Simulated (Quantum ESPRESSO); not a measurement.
# Sr(111): what the surface adds to the bands

A film of Sr (space group Fm3̄m) with (111) faces, 6 atomic planes thick (a = 4.303 Å in the plane). Left: states weighed by their share in the top layers of the slab and the vacuum above. Right: by their share in a slice in the middle. Computed with PBEsol in Quantum ESPRESSO (a plane-wave cutoff of 544 eV and 12 × 12 × 1 k-points). Zero is the Fermi level.

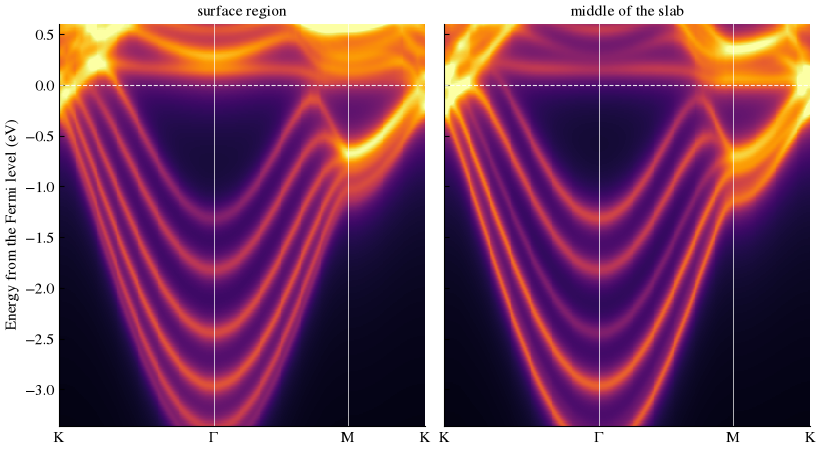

Of the levels at the labelled points, these lie mostly in the outer regions and hardly in the middle one:

```
point  energy (eV)  weight in the two outer regions (%)  weight in the middle region (%)
    Γ         0.29                                   74                                4
```

That is how surface states and resonances show up in a slab. For comparison, half of all levels shown have more than 37 % of their weight in the outer regions and more than 15 % in the middle one. In a film of 6 planes other surface states can reach the middle too and so miss this list.

For this picture levels are drawn 180 meV wide (full width at half height), and joined by number between the computed points, so a crossing can look like a narrow gap; bright means much weight. Each panel has its own colour scale. Spin–orbit coupling is left out.

Measured cost of this study's runs, whether or not they are used above (Quantum ESPRESSO's pw.x, PBEsol, Sr, 6 atoms, cutoff 544.2 eV), all on 4 MPI ranks of Intel Xeon Platinum 8488C (Sapphire Rapids), shared host:

| run | k-mesh | wall time |
| --- | --- | --- |
| SCF | 12×12×1 | 88 s |
| bands at fixed density | – | 2.2 min |

Each time is that of one step. Some steps read the files of earlier runs, which need not all be listed here.

[This study's Quantum ESPRESSO runs used version 7.5.]
